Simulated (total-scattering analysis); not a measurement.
# Liquid sulfolane at different temperatures

Here are two simulated samples of liquid sulfolane that differ in temperature. The method: classical molecular dynamics, MMFF94 bonds, angles, torsions, charges and radii (Halgren, J. Comput. Chem. 17, 490 (1996)) in harmonic and 12-6 forms. Each curve is an average over some 8 ps.

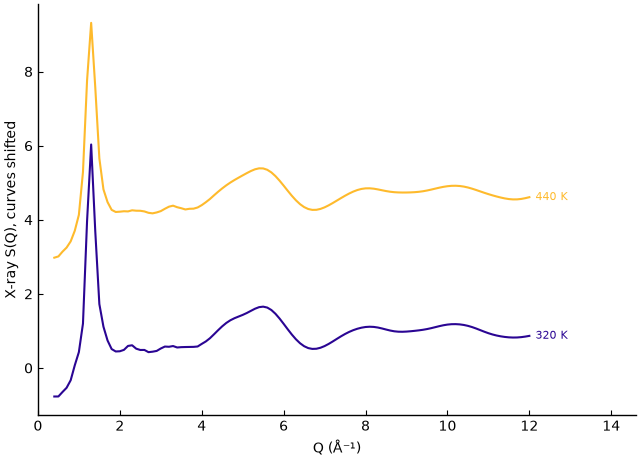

| temperature (K) | density (g/cm³) | highest peak of S(Q) (Å⁻¹) | S there |
| --- | --- | --- | --- |
| 320 | 1.26 | 1.29 | 6.07 |
| 440 | 1.26 | 1.29 | 5.60 |

The highest peak of S(Q) hardly changes in height between 440 and 320 K (5.60 and 6.07). The volume was kept fixed, so the density says nothing about thermal expansion. S(Q) may fall below zero in this (Faber–Ziman) form, because a smooth part from the difference between the atoms, ⟨f²⟩ − ⟨f⟩², is taken off first.

Run time: 4.2 min on 1 thread of Arm Neoverse N1, shared host (LAMMPS, dynamics of 48300 steps in all, H8C4SO2, 825 atoms).

[The MMFF94 radii named for the starting cell were scaled by 0.96; in molecules described by MMFF94, hydrogen bound to N, O or S took a small fixed 12-6 site in their place.]
